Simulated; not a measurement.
# Capture of a hole: V_H in MgH₂

An H vacancy (V_H) in MgH₂ (P4₂/mnm), in a supercell of 96 atoms. It takes up a hole and goes from charge 0 to +1, without light: the energy goes into the lattice (PBEsol curves).

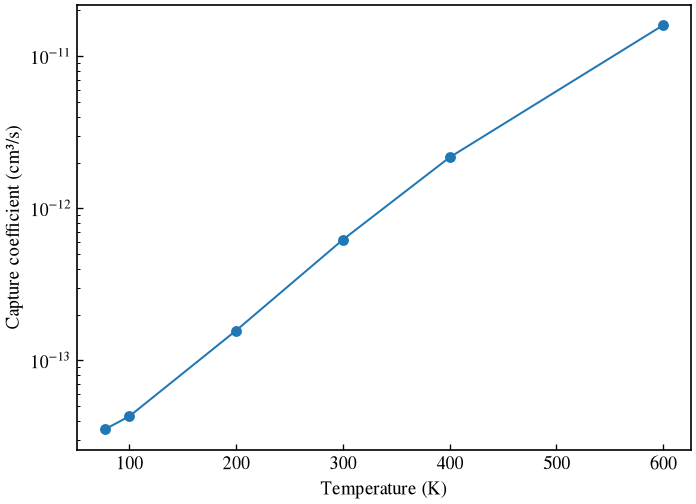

At 300 K the coefficient is 6.2 × 10⁻¹³ cm³/s. With 1 × 10¹⁵ such defects per cm³ a free hole would last about 0.0016 s if nothing else caught it; capture with light isn't counted. From 77 to 600 K it changes by a factor of 450, upwards, as is usual for capture by vibrations. The rate allows for one effective coordinate of the defect and for a long-range polar vibration of the host, which can carry much of it. In PBEsol each capture sets 2.40 eV free, which goes into vibrations; as the gap is too small there, the true figure may well be larger. Such rates depend exponentially on the curves, so errors of a power of ten or more are common, and a semilocal functional misplaces the level.

Values given without a source come from calculations.

Wall times in the study that this comes from, which may hold more runs than are used here, all on 4 threads of Intel Xeon 6975P-C (Granite Rapids), shared host:

| run | level | formula | atoms | charge | k-mesh | cutoff | runs | wall time |
| --- | --- | --- | --- | --- | --- | --- | --- | --- |
| relaxation of atoms | PBEsol | Mg32H63 | 95 | +1 | 1×1×1 | 420 eV | 1 | 11 s |
| relaxation of atoms | PBEsol, spin-polarised | Mg32H63 | 95 | 0 | 1×1×1 | 420 eV | 1 | 20 s |
| relaxation of atoms | PBEsol | MgH2 | 48 | 0 | 1×1×2 | 420 eV | 1 | 2.1 s |
| SCF, from a saved state | PBEsol | Mg32H63 | 95 | +1 | 1×1×1 | 420 eV | 10 | 2 to 4.3 s each |
| SCF, from a saved state | PBEsol, spin-polarised | Mg32H63 | 95 | 0 | 1×1×1 | 420 eV | 10 | 3.7 to 11 s each |
| SCF and fields at the nuclei, from a saved state | PBEsol, spin-polarised | Mg32H63 | 95 | 0 | 1×1×1 | 420 eV | 1 | 9.8 s |
| SCF | PBEsol | MgH2 | 48 | 0 | 1×1×2 | 420 eV | 1 | 1.6 s |
| SCF and bands | PBEsol | MgH2 | 6 | 0 | 6×6×9 | 420 eV | 2 | 1.4 to 1.5 s each |
| SCF | PBEsol, spin-polarised | Mg32H63 | 95 | 0 | 1×1×1 | 820 eV | 1 | 22 s |
| SCF, from a saved state | PBEsol, spin-polarised | Mg32H63 | 95 | 0 | 1×1×1 | 820 eV | 4 | 22 to 24 s each |
| SCF and states at listed k-points, from a saved state | PBEsol | MgH2 | 6 | 0 | 6×6×9 | 420 eV | 1 | 0.39 s |
| capture-carriers (post-processing) | PBEsol | Mg32H63 | 95 | +1 | – | – | 1 | 0.4 s |

Each time is that of one step. Some steps read the files of earlier runs, which need not all be listed here.
